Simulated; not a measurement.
# Zn on the Al site in Al₂O₃: how the atoms around it move

Zn on the Al site in Al₂O₃, a crystal with space group R3̄c: charge state −1, in a supercell of 80 atoms. The atoms were relaxed with PBEsol.

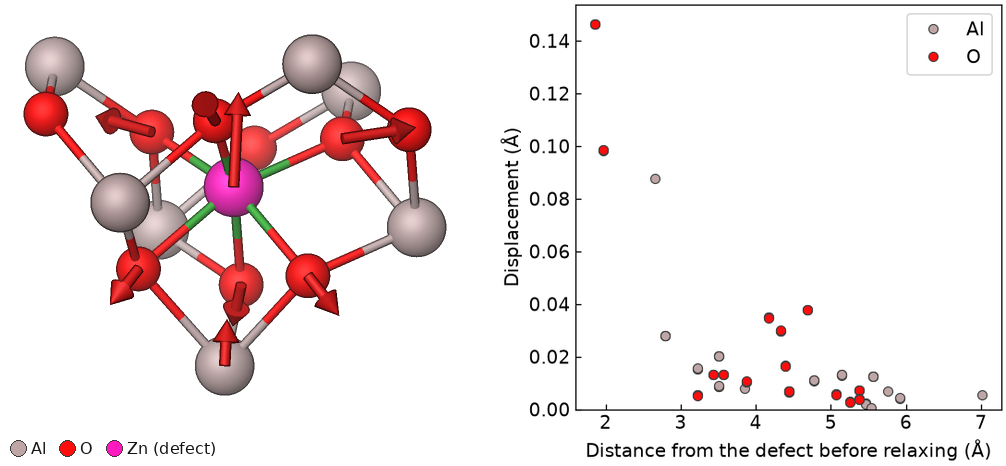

Left: the surroundings of the defect before relaxing, with arrows 8 times as long as the displacements. Right: how far each other atom moves.

The nearest neighbours of the Zn atom are six O. Their distance from it grows from 1.92 to 2.06 Å on average. Zn itself leaves the site's centre by 0.18 Å. The largest displacement of another atom is 0.15 Å; beyond 4.8 Å, half the shortest distance between a defect and its periodic image, no atom moves by more than 0.02 Å.

Cost of the run (relaxation of atoms, PBEsol, Al31ZnO48, 80 atoms, charge -1, k-mesh 1×1×1, cutoff 420 eV): 44 s of wall time on 4 threads of Arm Neoverse V2, shared host.
